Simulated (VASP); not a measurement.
# The crystal structure of NaErSe₂

NaErSe₂ (space group R3̄m, No. 166), a = 4.051 Å and c = 20.680 Å. This is the relaxed structure, by PBEsol in VASP.

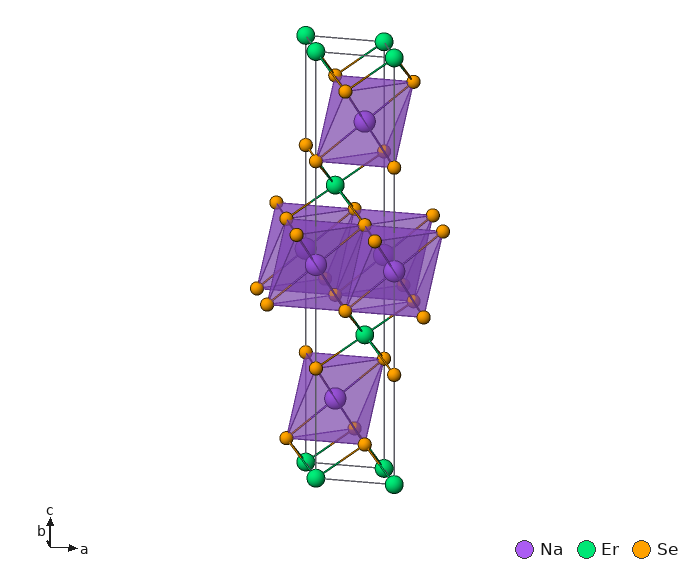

The Na atoms sit inside the shaded polyhedra. Thin lines mark the conventional cell. Atoms beyond the cell are drawn where they complete the neighbours of those inside.

Each Na has six Se neighbours, 2.99 Å away, at the corners of an octahedron. Around each Er lie six Se, at the corners of an octahedron, 2.82 Å away. The NaSe₆ octahedra share edges with one another. The ErSe₆ octahedra share edges with one another. Each Se is bound to three Er and three Na. Taken together, the bonds run through the whole crystal in three dimensions.

The conventional cell holds 3 formula units in 293.9 Å³, which makes a density of 5.90 g/cm³. The structure is taken as given: this run doesn't tell whether it is the form that the compound takes at room conditions.

Measured cost: 16 min on 8 MPI ranks of AMD EPYC 7R43 (Zen 3), shared host (VASP, cell relaxation, PBEsol, spin-polarised, NaErSe2, 4 atoms, k-mesh 8×8×8, cutoff 450 eV).
